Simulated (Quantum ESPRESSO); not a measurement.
# Al3Cu: single-point calculation

The run: single-point calculation of Al3Cu (4 atoms in the cell). Method and program: Kohn-Sham DFT of a periodic cell, PBE, SSSP 1.3 efficiency PBE, no spin polarisation (Quantum ESPRESSO 7.5).

The structure derives from a Materials Project entry.

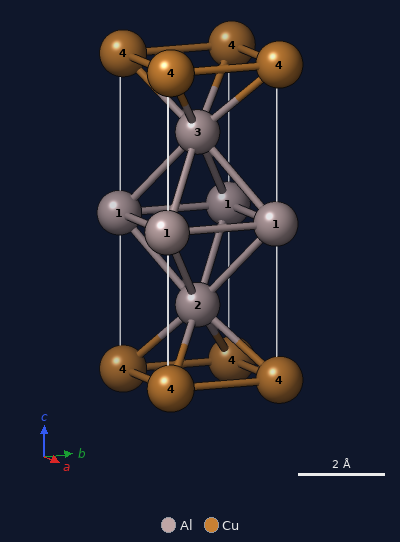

Figure 1. The structure as given in the input (ball-and-stick view of the cell of the calculation, seen slightly off an axis; atoms are numbered from 1 in the order of the input). An atom can appear more than once, as a periodic image. Near neighbours in the periodic cell (some may lie outside the picture): Al has 12 Al at 2.78 to 2.85 Å; Al has 8 Al at 2.78 to 2.85 Å and 4 Cu at 2.52 to 2.67 Å; Cu has 8 Al at 2.52 to 2.67 Å and 4 Cu at 2.78 Å.

### Results in brief

| quantity | value |
| --- | --- |
| outcome | converged |
| space group (tolerance 0.01 Å) | Pm (6) |
| electrons treated | 20 |
| free energy | −4512.0709 eV |
| Fermi energy | 9.579 eV |
| gap on the k-point mesh | none (metallic) |
| pressure | 4.04 GPa |
| largest force (length of the vector) | 0.387 eV/Å |
| hardware | 1 thread of Intel Xeon (Sapphire Rapids), 16 GiB of memory available, shared host |
| wall time | 2.3 min |
| peak memory | 0.38 GiB |

### Input
```
&CONTROL
  calculation = 'scf'
  prefix = 'pwscf'
  outdir = './tmp'
  pseudo_dir = './pseudo'
  tprnfor = .true.
  tstress = .true.
  disk_io = 'nowf'
/
&SYSTEM
  ibrav = 0
  nat = 4
  ntyp = 2
  ecutwfc = 55
  ecutrho = 440
  nbnd = 16
  occupations = 'smearing'
  smearing = 'fd'
  degauss = 0.00367493
/
&ELECTRONS
  conv_thr = 8d-10
  electron_maxstep = 120
  mixing_beta = 0.5
/
ATOMIC_SPECIES
Al    26.9815 Al.pbe-n-kjpaw_psl.1.0.0.UPF
Cu    63.5460 Cu.paw.z_11.ld1.psl.v1.0.0-low.upf
CELL_PARAMETERS angstrom
   2.7784054300    0.0000000000    0.0000000000
   0.0000000000    2.7784054300    0.0000000000
   0.0000000000    0.0000000000    7.5134034100
ATOMIC_POSITIONS crystal
Al     0.9997806600    0.9915649100    0.4988444600
Al     0.4997806600    0.4915649100    0.2249599700
Al     0.4997806600    0.4915649100    0.7727289500
Cu     0.0006580100    0.0253052800    0.0034666200
K_POINTS automatic
10 10 4 0 0 0
```

Launched with:
```bash
OMP_NUM_THREADS=1 pw.x -in pw.in > pw.out
```

### Output
```
This program is part of the open-source Quantum ESPRESSO suite
     for quantum simulation of materials; please cite
         "P. Giannozzi et al., J. Phys.:Condens. Matter 21 395502 (2009);
         "P. Giannozzi et al., J. Phys.:Condens. Matter 29 465901 (2017);
         "P. Giannozzi et al., J. Chem. Phys. 152 154105 (2020);
          URL
     in publications or presentations arising from this work. More details at

     file Al.pbe-n-kjpaw_psl.1.0.0.UPF: wavefunction(s)  3S 3P renormalized
     file Cu.paw.z_11.ld1.psl.v1.0.0-low.upf: wavefunction(s)  4S 3D renormalized

     G-vector sticks info
     --------------------
     sticks:   dense  smooth     PW     G-vecs:    dense   smooth      PW
     Sum         973     489    145                61179    21691    3717

     Using Slab Decomposition

     bravais-lattice index     =            0
     lattice parameter (alat)  =       5.2504  a.u.
     unit-cell volume          =     391.4034 (a.u.)^3
     number of atoms/cell      =            4
     number of atomic types    =            2
     number of electrons       =        20.00
     number of Kohn-Sham states=           16
     kinetic-energy cutoff     =      55.0000  Ry
     charge density cutoff     =     440.0000  Ry
     scf convergence threshold =      8.0E-10
     mixing beta               =       0.5000
     number of iterations used =            8  plain     mixing
     Exchange-correlation= SLA  PW   PBX  PBC
                           (   1   4   3   4   0   0   0)

     celldm(1)=   5.250425  celldm(2)=   0.000000  celldm(3)=   0.000000
     celldm(4)=   0.000000  celldm(5)=   0.000000  celldm(6)=   0.000000

     crystal axes: (cart. coord. in units of alat)
               a(1) = (   1.000000   0.000000   0.000000 )
               a(2) = (   0.000000   1.000000   0.000000 )
               a(3) = (   0.000000   0.000000   2.704214 )

     reciprocal axes: (cart. coord. in units 2 pi/alat)
               b(1) = (  1.000000  0.000000  0.000000 )
               b(2) = (  0.000000  1.000000  0.000000 )
               b(3) = (  0.000000  0.000000  0.369793 )

     PseudoPot. # 1 for Al read from file:
     Al.pbe-n-kjpaw_psl.1.0.0.UPF
     Pseudo is Projector augmented-wave + core cor, Zval =  3.0
     Generated using "atomic" code by A. Dal Corso  v.5.1
     Shape of augmentation charge: PSQ
     Using radial grid of 1135 points,  6 beta functions with:
                l(1) =   0
                l(2) =   0
                l(3) =   1
                l(4) =   1
                l(5) =   2
                l(6) =   2
     Q(r) pseudized with 0 coefficients

     PseudoPot. # 2 for Cu read from file:
     Cu.paw.z_11.ld1.psl.v1.0.0-low.upf
     Pseudo is Projector augmented-wave + core cor, Zval = 11.0
     Generated using &quot;atomic&quot; code by A. Dal Corso  v.6.3MaX
     Shape of augmentation charge: PSQ
     Using radial grid of 1199 points,  6 beta functions with:
                l(1) =   0
                l(2) =   0
                l(3) =   1
                l(4) =   1
                l(5) =   2
                l(6) =   2
     Q(r) pseudized with 0 coefficients

     atomic species   valence    mass     pseudopotential
     Al                3.00    26.98150     Al( 1.00)
     Cu               11.00    63.54600     Cu( 1.00)

     No symmetry found

   Cartesian axes

     site n.     atom                  positions (alat units)
         1        Al     tau(   1) = (   0.9997807   0.9915649   1.3489823  )
         2        Al     tau(   2) = (   0.4997807   0.4915649   0.6083399  )
         3        Al     tau(   3) = (   0.4997807   0.4915649   2.0896246  )
         4        Cu     tau(   4) = (   0.0006580   0.0253053   0.0093745  )

     number of k points=   204  Fermi-Dirac smearing, width (Ry)=  0.0037

     Number of k-points >= 100: set verbosity='high' to print them.

     Dense  grid:    61179 G-vectors     FFT dimensions: (  36,  36,  96)

     Smooth grid:    21691 G-vectors     FFT dimensions: (  25,  25,  72)

     Initial potential from superposition of free atoms

     starting charge      19.9929, renormalised to      20.0000
     Starting wfcs are   21 randomized atomic wfcs

     Self-consistent Calculation

     iteration #  1     ecut=    55.00 Ry     beta= 0.50
     Davidson diagonalization with overlap
     ethr =  1.00E-02,  avg # of iterations =  3.9

     total energy              =    -331.45775182 Ry
     estimated scf accuracy    <       0.29384199 Ry

     iteration #  2     ecut=    55.00 Ry     beta= 0.50
     Davidson diagonalization with overlap
     ethr =  1.47E-03,  avg # of iterations =  2.5

     total energy              =    -331.48557720 Ry
     estimated scf accuracy    <       1.42490751 Ry

     iteration #  3     ecut=    55.00 Ry     beta= 0.50
     Davidson diagonalization with overlap
     ethr =  1.47E-03,  avg # of iterations =  2.2

     total energy              =    -331.62521512 Ry
     estimated scf accuracy    <       0.04431078 Ry

     iteration #  4     ecut=    55.00 Ry     beta= 0.50
     Davidson diagonalization with overlap
     ethr =  2.22E-04,  avg # of iterations =  2.7

     total energy              =    -331.62931863 Ry
     estimated scf accuracy    <       0.00545850 Ry

     iteration #  5     ecut=    55.00 Ry     beta= 0.50
     Davidson diagonalization with overlap
     ethr =  2.73E-05,  avg # of iterations =  6.3

     total energy              =    -331.63044711 Ry
     estimated scf accuracy    <       0.00930005 Ry

     iteration #  6     ecut=    55.00 Ry     beta= 0.50
     Davidson diagonalization with overlap
     ethr =  2.73E-05,  avg # of iterations =  1.1

     total energy              =    -331.63108077 Ry
     estimated scf accuracy    <       0.00049305 Ry

     iteration #  7     ecut=    55.00 Ry     beta= 0.50
     Davidson diagonalization with overlap
     c_bands:  1 eigenvalues not converged
     c_bands:  1 eigenvalues not converged
     ethr =  2.47E-06,  avg # of iterations =  5.2

     total energy              =    -331.63107302 Ry
     estimated scf accuracy    <       0.00024304 Ry

     iteration #  8     ecut=    55.00 Ry     beta= 0.50
     Davidson diagonalization with overlap
     ethr =  1.22E-06,  avg # of iterations =  1.3

     total energy              =    -331.63108729 Ry
     estimated scf accuracy    <       0.00001956 Ry

     iteration #  9     ecut=    55.00 Ry     beta= 0.50
     Davidson diagonalization with overlap
     ethr =  9.78E-08,  avg # of iterations =  2.3

     total energy              =    -331.63109172 Ry
     estimated scf accuracy    <       0.00000036 Ry

     iteration # 10     ecut=    55.00 Ry     beta= 0.50
     Davidson diagonalization with overlap
     ethr =  1.81E-09,  avg # of iterations =  4.2

     total energy              =    -331.63109191 Ry
     estimated scf accuracy    <       0.00000052 Ry

     iteration # 11     ecut=    55.00 Ry     beta= 0.50
     Davidson diagonalization with overlap
     ethr =  1.81E-09,  avg # of iterations =  1.3

     total energy              =    -331.63109198 Ry
     estimated scf accuracy    <          2.7E-09 Ry

     iteration # 12     ecut=    55.00 Ry     beta= 0.50
     Davidson diagonalization with overlap
     ethr =  1.36E-11,  avg # of iterations =  4.2

     total energy              =    -331.63109198 Ry
     estimated scf accuracy    <          8.4E-10 Ry

     iteration # 13     ecut=    55.00 Ry     beta= 0.50
     Davidson diagonalization with overlap
     ethr =  4.22E-12,  avg # of iterations =  1.2

     End of self-consistent calculation

     Number of k-points >= 100: set verbosity='high' to print the bands.

     the Fermi energy is     9.5792 ev

!    total energy              =    -331.63109198 Ry
     total all-electron energy =     -4766.939203 Ry
     estimated scf accuracy    <          1.0E-10 Ry
     smearing contrib. (-TS)   =      -0.00072686 Ry
     internal energy E=F+TS    =    -331.63036511 Ry

     The total energy is F=E-TS. E is the sum of the following terms:
     one-electron contribution =     -87.12429796 Ry
     hartree contribution      =      63.85141806 Ry
     xc contribution           =     -52.48359156 Ry
     ewald contribution        =     -61.96215412 Ry
     one-center paw contrib.   =    -193.91173953 Ry

     convergence has been achieved in  13 iterations

     Forces acting on atoms (cartesian axes, Ry/au):

     atom    1 type  1   force =    -0.00003848   -0.00146890    0.00058723
     atom    2 type  1   force =     0.00020699    0.00775952    0.00281870
     atom    3 type  1   force =     0.00016262    0.00609869    0.00511757
     atom    4 type  2   force =    -0.00033113   -0.01238931   -0.00852350

     Total force =     0.018983     Total SCF correction =     0.000006

     Computing stress (Cartesian axis) and pressure

          total   stress  (Ry/bohr**3)                   (kbar)     P=       40.36
   0.00024545   0.00000044   0.00000028           36.11        0.06        0.04
   0.00000044   0.00023924   0.00001047            0.06       35.19        1.54
   0.00000028   0.00001047   0.00033837            0.04        1.54       49.78

=------------------------------------------------------------------------------=
   JOB DONE.
=------------------------------------------------------------------------------=
```

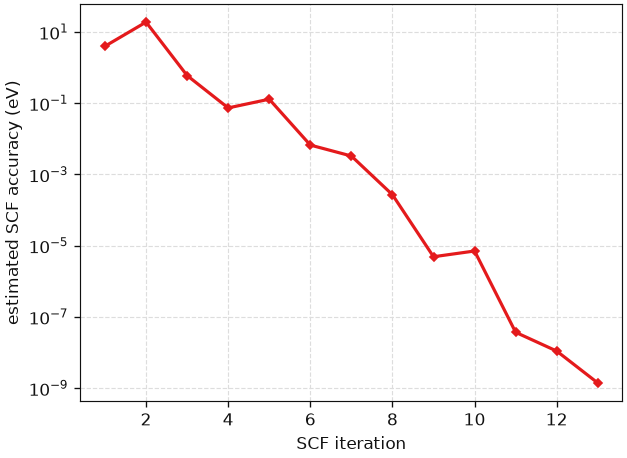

Figure 2. Convergence of the self-consistent field: estimated SCF accuracy against the iteration. The field takes 13 iterations in all.

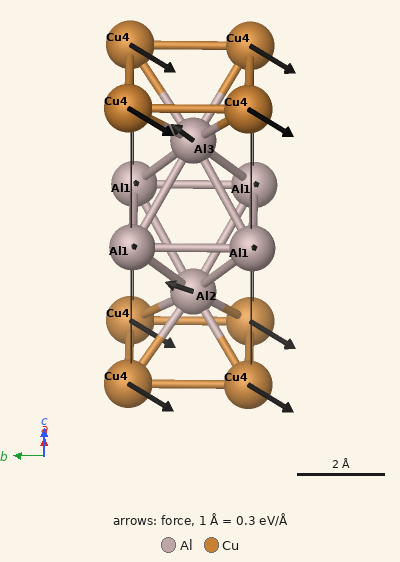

Figure 3. Forces on the atoms as black arrows (ball-and-stick view of the cell of the calculation, seen at an oblique angle; atoms are numbered from 1 in the order of the input). The largest act on Cu4 (0.39 eV/Å); Al2 (0.21 eV/Å); Al3 (0.20 eV/Å). The geometry is not a stationary point of this energy.
